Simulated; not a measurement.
System: MgSi, space group P2_1/m (No. 11).

The given structure:
```cif
data_structure
_symmetry_space_group_name_H-M 'P 1'
_symmetry_Int_Tables_number 1
_cell_length_a 4.4447
_cell_length_b 3.6177
_cell_length_c 5.1293
_cell_angle_alpha 90.000
_cell_angle_beta 110.920
_cell_angle_gamma 90.000
_cell_volume 77.04
loop_
_atom_site_label
_atom_site_type_symbol
_atom_site_fract_x
_atom_site_fract_y
_atom_site_fract_z
_atom_site_occupancy
Si1 Si 0.87654 0.75000 0.84686 1
Si2 Si 0.12346 0.25000 0.15314 1
Mg1 Mg 0.34058 0.25000 0.71652 1
Mg2 Mg 0.65942 0.75000 0.28348 1
```

Computed with an electronic-structure code: all-electron LAPW DFT, no spin polarisation; energies at scaled volumes of the given cell, shape and fractions fixed, counted from the fit's minimum, third-order Birch-Murnaghan fit. Level: PBEsol.

```csv
setting,value
k mesh,7×7×6
occupations,Fermi–Dirac
smearing width,0.05 eV
potentials,"all electron LAPW, scalar relativistic"
program settings,basis error eV/atom 0.001
```

What does the calculation give for the energy and pressure against volume? The volume takes the values 18.10, 18.49, 18.87, 19.26, 19.65, 20.03, 20.42 Å³/atom.

A third-order Birch–Murnaghan fit gives V0 = 18.92 Å³/atom, B0 = 68.2 GPa and B′ = 4.2. The energy is 7.99 meV/atom at volume 18.10 Å³/atom and 22.20 meV/atom at 20.42 Å³/atom; the lowest computed point is at volume 18.87 Å³/atom (0.02 meV/atom). The pressure falls from 3.28 GPa at volume 18.10 Å³/atom to −4.43 GPa at 20.42 Å³/atom, and changes sign near 18.92 Å³/atom.

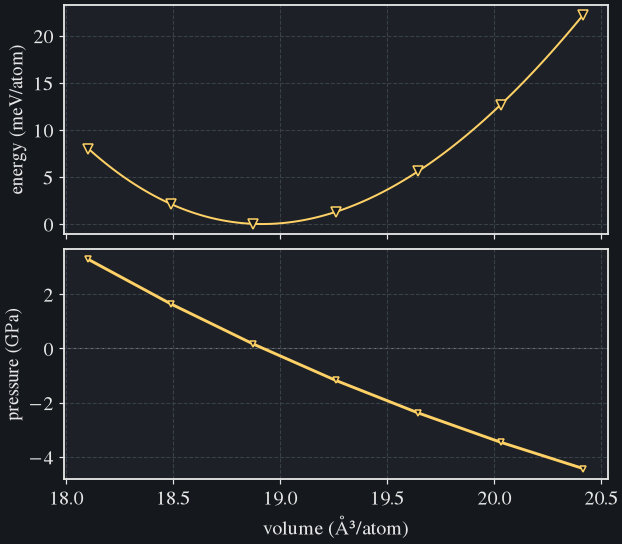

Caveats: shape and atomic fractions are frozen while scaling, which makes layered, chain and framework solids too stiff.

The PBEsol equation of state behind this (4 atoms in its input) took 1.7 min (wall time) on 2 threads of AMD EPYC 7R43 (Zen 3). The host was shared, so the time is rough. The program was a development build.
